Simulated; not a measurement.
# Relaxation around Pt on the Al site in AlP

Pt on the Al site in AlP, a crystal with space group F4̄3m: charge state −1, in a supercell of 54 atoms. The atoms were relaxed with r²SCAN.

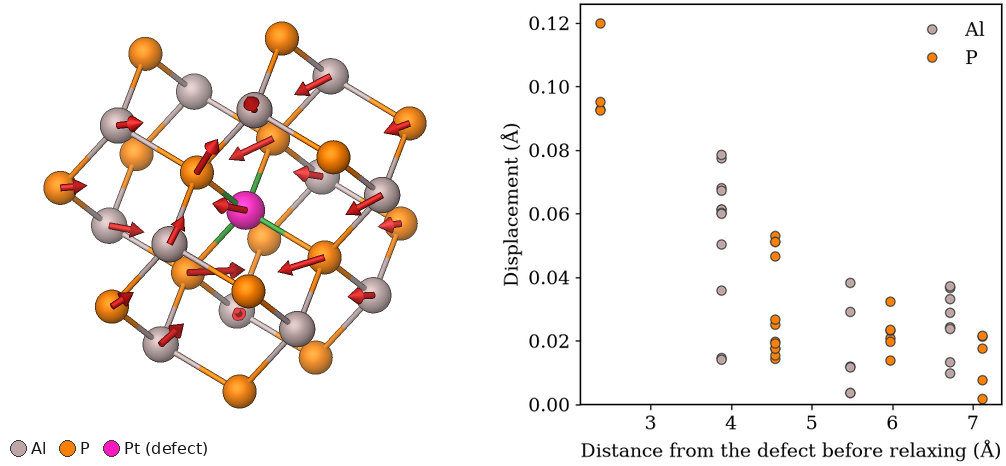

Left: the surroundings of the defect before relaxing, with arrows 13 times as long as the displacements. Right: how far each other atom moves.

The nearest neighbours of the Pt atom are four P. Their distance from it shrinks from 2.37 to 2.35 Å on average. Most of their motion is sideways. The largest displacement of another atom is 0.12 Å; beyond 5.8 Å, half the shortest distance between a defect and its periodic image, no atom moves by more than 0.04 Å.

Cost of the run (relaxation of atoms, r2SCAN, Al26P27Pt, 54 atoms, charge -1, k-mesh 2×2×2, cutoff 500 eV): 12 min of wall time on 4 threads of Arm Neoverse V1, shared host.
